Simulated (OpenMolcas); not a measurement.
# Multiconfigurational calculation, with input and output: Mn³⁺

System: Mn³⁺, among 5 point charges of −1.2 e at 1.82 Å, square pyramid (C4v), axial distortion 0.92, whose field is part of the energies.
Method: state-averaged SS-CASPT2, IPEA shift 0.25, imaginary shift 0.1 hartree, closed shells 3s 3p correlated, active space 4 electrons in the shell 3d, basis ANO-RCC-VDZP, DKH2 scalar Hamiltonian, spin-orbit coupling by RASSI with atomic mean-field integrals (OpenMolcas).

**Results in brief**

```tsv
quantity	value
outcome	converged
energy of the lowest spin-free term	−1161.02294 hartree
energy of the lowest spin-orbit level	−1161.02326 hartree
CASPT2 correlation energy	−0.2629 hartree
largest spread among components of a term	0.0 cm⁻¹
lowest reference weight	0.945
hardware	1 thread of Arm Neoverse N1, 24 GiB of memory available, shared host
wall time	14 s
```

**Remarks**

Caveats: point charges lack covalency, field too small at true ligand charges; small active space favours high spin, ground spin may be wrong.

**Input file**
```
&GATEWAY
Coord
1

Mn 0.0 0.0 0.0
Basis=ANO-RCC-VDZP
Group=NoSym
NoMove
AngMom=0.0 0.0 0.0
AMFI
XField
5 Angstrom 0
1.820000 0.000000 0.000000 -1.200000
0.000000 1.820000 0.000000 -1.200000
-1.820000 0.000000 0.000000 -1.200000
0.000000 -1.820000 0.000000 -1.200000
0.000000 0.000000 1.674400 -1.200000
&SEWARD
&RASSCF
FileOrb=start.orb
Symmetry=1
Spin=5
nActEl=4 0 0
Inactive=9
Ras2=5
CIRoot=5 5 1
SDav=5
CIMx=300
Iter=120 100
PrWF=0.3
OrbListing=Nothing
MaxOrb=0
>>> COPY $Project.JobIph JOB001
&RASSCF
FileOrb=start.orb
Symmetry=1
Spin=3
nActEl=4 0 0
Inactive=9
Ras2=5
CIRoot=45 45 1
SDav=45
CIMx=300
Iter=120 100
PrWF=0.3
OrbListing=Nothing
MaxOrb=0
>>> COPY $Project.JobIph JOB002
&RASSCF
FileOrb=start.orb
Symmetry=1
Spin=1
nActEl=4 0 0
Inactive=9
Ras2=5
CIRoot=50 50 1
SDav=50
CIMx=300
Iter=120 100
PrWF=0.3
OrbListing=Nothing
MaxOrb=0
>>> COPY $Project.JobIph JOB003
&RASSI
NrOfJobIphs=3 5 45 50
1 2 3 4 5
1 2 3 4 5 6 7 8 9 10 11 12 13 14 15 16 17 18 19 20 21 22 23 24 25 26 27
28 29 30 31 32 33 34 35 36 37 38 39 40 41 42 43 44 45
1 2 3 4 5 6 7 8 9 10 11 12 13 14 15 16 17 18 19 20 21 22 23 24 25 26 27
28 29 30 31 32 33 34 35 36 37 38 39 40 41 42 43 44 45 46 47 48 49 50
IphNames
JOB001
JOB002
JOB003
EJob
SpinOrbit
DIPRint=1.0
SOCoupling=1000.0
Subsets=2
Property=9
'ANGMOM' 1 'ANGMOM' 2 'ANGMOM' 3 'MLTPL  1' 1 'MLTPL  1' 2 'MLTPL  1' 3
'AMFI' 1 'AMFI' 2 'AMFI' 3
SOProperty=3
'ANGMOM' 1 'ANGMOM' 2 'ANGMOM' 3
>>> COPY JOB001 $Project.JobIph
&CASPT2
Multistate=5 1 2 3 4 5
NoMult
Frozen=5
IPEA=0.25
Imaginary=0.1
MaxIter=60
WThr=0.0 0.3 0.05
PrWF=0.5
NoMix
>>> COPY JOB002 $Project.JobIph
&CASPT2
Multistate=45 1 2 3 4 5 6 7 8 9 10 11 12 13 14 15 16 17 18 19 20 21 22
23 24 25 26 27 28 29 30 31 32 33 34 35 36 37 38 39 40 41 42 43 44 45
NoMult
Frozen=5
IPEA=0.25
Imaginary=0.1
MaxIter=60
WThr=0.0 0.3 0.05
PrWF=0.5
NoMix
>>> COPY JOB003 $Project.JobIph
&CASPT2
Multistate=50 1 2 3 4 5 6 7 8 9 10 11 12 13 14 15 16 17 18 19 20 21 22
23 24 25 26 27 28 29 30 31 32 33 34 35 36 37 38 39 40 41 42 43 44 45 46
47 48 49 50
NoMult
Frozen=5
IPEA=0.25
Imaginary=0.1
MaxIter=60
WThr=0.0 0.3 0.05
PrWF=0.5
NoMix
```

The file start.orb holds starting orbitals from an earlier step. A driver script formed the levels outside the program, from RASSI's spin-orbit matrix and the CASPT2 energies (for multi-state variants, the effective Hamiltonian), averaged over the components of each term or state. The log and the time are those of the CASPT2 step.

Launched with:
```bash
OMP_NUM_THREADS=1 MOLCAS_MEM=1689 MOLCAS_PROJECT=a pymolcas a.inp > a.log  # once for each step of the input, in one work folder
```

**Output (extracts)**
```
--- CASPT2 ---
Orbital specifications:
      -----------------------

      Symmetry species                           1
                                                 a
      Frozen orbitals                            5
      Inactive orbitals                          4
      Active orbitals                            5
      Secondary orbitals                        20
      Deleted orbitals                           0
      Number of basis functions                 34
Type of calculation                        SS-CASPT2
      Fock operator                              state-specific
      IPEA shift                                 0.25
      Real shift                                 0.00
      Imaginary shift                            0.10
      The input orbitals will be transformed to quasi-canonical
Reference energy:       -1160.7600255041
      E2 (Non-variational):      -0.2628356607
      Shift correction:          -0.0000822958
      E2 (Variational):          -0.2629179565
      Total energy:           -1161.0229434606
      Residual norm:              0.0000000976
      Reference weight:           0.95973
      Contributions to the CASPT2 correlation energy
      Active & Virtual Only:         -0.0335840534
      One Inactive Excited:          -0.1276549793
      Two Inactive Excited:          -0.1015966280
Reference energy:       -1160.7452999246
      E2 (Non-variational):      -0.2610581429
      Shift correction:          -0.0000771668
      E2 (Variational):          -0.2611353097
      Total energy:           -1161.0064352343
      Residual norm:              0.0000001199
      Reference weight:           0.96052
      Contributions to the CASPT2 correlation energy
      Active & Virtual Only:         -0.0325851424
      One Inactive Excited:          -0.1271691781
      Two Inactive Excited:          -0.1013038224
::    CASPT2 Root  1     Total energy:  -1161.02294346
::    CASPT2 Root  2     Total energy:  -1161.00643523
::    CASPT2 Root  3     Total energy:  -1160.99964724
::    CASPT2 Root  4     Total energy:  -1160.99409589
::    CASPT2 Root  5     Total energy:  -1160.99409589
--- CASPT2 ---
Orbital specifications:
      -----------------------

      Symmetry species                           1
                                                 a
      Frozen orbitals                            5
      Inactive orbitals                          4
      Active orbitals                            5
      Secondary orbitals                        20
      Deleted orbitals                           0
      Number of basis functions                 34
Type of calculation                        SS-CASPT2
      Fock operator                              state-specific
      IPEA shift                                 0.25
      Real shift                                 0.00
      Imaginary shift                            0.10
      The input orbitals will be transformed to quasi-canonical
Reference energy:       -1160.6516119646
      E2 (Non-variational):      -0.2662598643
      Shift correction:          -0.0000911901
      E2 (Variational):          -0.2663510544
      Total energy:           -1160.9179630190
      Residual norm:              0.0000002373
      Reference weight:           0.95877
      Contributions to the CASPT2 correlation energy
      Active & Virtual Only:         -0.0344363352
      One Inactive Excited:          -0.1329053783
      Two Inactive Excited:          -0.0989181509
Reference energy:       -1160.6516119646
      E2 (Non-variational):      -0.2662598681
      Shift correction:          -0.0000911902
      E2 (Variational):          -0.2663510582
      Total energy:           -1160.9179630228
      Residual norm:              0.0000002373
      Reference weight:           0.95877
      Contributions to the CASPT2 correlation energy
      Active & Virtual Only:         -0.0344363397
      One Inactive Excited:          -0.1329053775
      Two Inactive Excited:          -0.0989181509
::    CASPT2 Root  1     Total energy:  -1160.91796302
::    CASPT2 Root  2     Total energy:  -1160.91796302
::    CASPT2 Root  3     Total energy:  -1160.91641068
::    CASPT2 Root  4     Total energy:  -1160.91753406
::    CASPT2 Root  5     Total energy:  -1160.91064288
::    CASPT2 Root  6     Total energy:  -1160.90513625
::    CASPT2 Root  7     Total energy:  -1160.90513624
::    CASPT2 Root  8     Total energy:  -1160.90378874
::    CASPT2 Root  9     Total energy:  -1160.90892421
::    CASPT2 Root 10     Total energy:  -1160.90522217
::    CASPT2 Root 11     Total energy:  -1160.90522217
::    CASPT2 Root 12     Total energy:  -1160.90545969
::    CASPT2 Root 13     Total energy:  -1160.90399899
::    CASPT2 Root 14     Total energy:  -1160.89816792
::    CASPT2 Root 15     Total energy:  -1160.89816793
::    CASPT2 Root 16     Total energy:  -1160.90204438
::    CASPT2 Root 17     Total energy:  -1160.89364672
::    CASPT2 Root 18     Total energy:  -1160.89364672
::    CASPT2 Root 19     Total energy:  -1160.89019421
::    CASPT2 Root 20     Total energy:  -1160.88574433
::    CASPT2 Root 21     Total energy:  -1160.88823762
::    CASPT2 Root 22     Total energy:  -1160.88823763
::    CASPT2 Root 23     Total energy:  -1160.88691864
::    CASPT2 Root 24     Total energy:  -1160.88279527
::    CASPT2 Root 25     Total energy:  -1160.88340533
::    CASPT2 Root 26     Total energy:  -1160.88340533
::    CASPT2 Root 27     Total energy:  -1160.87348203
::    CASPT2 Root 28     Total energy:  -1160.87315727
::    CASPT2 Root 29     Total energy:  -1160.86788581
::    CASPT2 Root 30     Total energy:  -1160.86788581
--- CASPT2 ---
Orbital specifications:
      -----------------------

      Symmetry species                           1
                                                 a
      Frozen orbitals                            5
      Inactive orbitals                          4
      Active orbitals                            5
      Secondary orbitals                        20
      Deleted orbitals                           0
      Number of basis functions                 34
Type of calculation                        SS-CASPT2
      Fock operator                              state-specific
      IPEA shift                                 0.25
      Real shift                                 0.00
      Imaginary shift                            0.10
      The input orbitals will be transformed to quasi-canonical
Reference energy:       -1160.6012356453
      E2 (Non-variational):      -0.2689499647
      Shift correction:          -0.0000976834
      E2 (Variational):          -0.2690476482
      Total energy:           -1160.8702832935
      Residual norm:              0.0000002736
      Reference weight:           0.95757
      Contributions to the CASPT2 correlation energy
      Active & Virtual Only:         -0.0334999567
      One Inactive Excited:          -0.1408132356
      Two Inactive Excited:          -0.0946367724
Reference energy:       -1160.6008230175
      E2 (Non-variational):      -0.2702175096
      Shift correction:          -0.0001001614
      E2 (Variational):          -0.2703176710
      Total energy:           -1160.8711406885
      Residual norm:              0.0000002399
      Reference weight:           0.95734
      Contributions to the CASPT2 correlation energy
      Active & Virtual Only:         -0.0342235992
      One Inactive Excited:          -0.1399599006
      Two Inactive Excited:          -0.0960340099
::    CASPT2 Root  1     Total energy:  -1160.87028329
::    CASPT2 Root  2     Total energy:  -1160.87114069
::    CASPT2 Root  3     Total energy:  -1160.87114068
::    CASPT2 Root  4     Total energy:  -1160.87002013
::    CASPT2 Root  5     Total energy:  -1160.86541131
::    CASPT2 Root  6     Total energy:  -1160.86669923
::    CASPT2 Root  7     Total energy:  -1160.86669923
::    CASPT2 Root  8     Total energy:  -1160.86405675
::    CASPT2 Root  9     Total energy:  -1160.86419876
::    CASPT2 Root 10     Total energy:  -1160.85520378
::    CASPT2 Root 11     Total energy:  -1160.86024380
::    CASPT2 Root 12     Total energy:  -1160.86024380
::    CASPT2 Root 13     Total energy:  -1160.85089634
::    CASPT2 Root 14     Total energy:  -1160.85524901
::    CASPT2 Root 15     Total energy:  -1160.84840859
::    CASPT2 Root 16     Total energy:  -1160.84521803
::    CASPT2 Root 17     Total energy:  -1160.84521803
::    CASPT2 Root 18     Total energy:  -1160.84860592
::    CASPT2 Root 19     Total energy:  -1160.83406627
::    CASPT2 Root 20     Total energy:  -1160.84709302
::    CASPT2 Root 21     Total energy:  -1160.83373965
::    CASPT2 Root 22     Total energy:  -1160.83373965
::    CASPT2 Root 23     Total energy:  -1160.82560628
::    CASPT2 Root 24     Total energy:  -1160.83270657
::    CASPT2 Root 25     Total energy:  -1160.82258134
::    CASPT2 Root 26     Total energy:  -1160.81453767
::    CASPT2 Root 27     Total energy:  -1160.81453765
::    CASPT2 Root 28     Total energy:  -1160.81390666
::    CASPT2 Root 29     Total energy:  -1160.80064214
::    CASPT2 Root 30     Total energy:  -1160.79685236
```

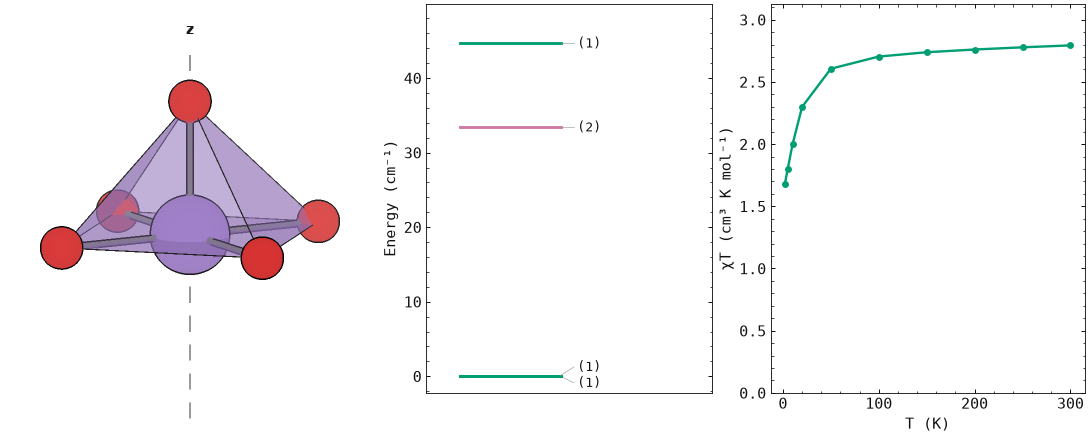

Fig. 1: Mn³⁺ (3d⁴) among 5 point charges of −1.2 e at 1.82 Å, arranged as: square pyramid (C4v), axial distortion 0.92, with its levels and susceptibility. Labels give the representation in O, Td, D4 or D3 as the site allows (double group for half-integer spin) where it could be assigned and, in brackets, the degeneracy; spin-free states, where drawn, share the zero of the spin-orbit levels. Powder susceptibility by Van Vleck's formula. The ground level is non-degenerate, 100 % from states of spin multiplicity 5. The next level lies only 0.097 cm⁻¹ higher, so the two form a quasi-doublet; the first real gap is 33 cm⁻¹. χT is 1.68 cm³ K mol⁻¹ at 2 K and 2.79 at 300 K, an effective moment of 4.73 μB.
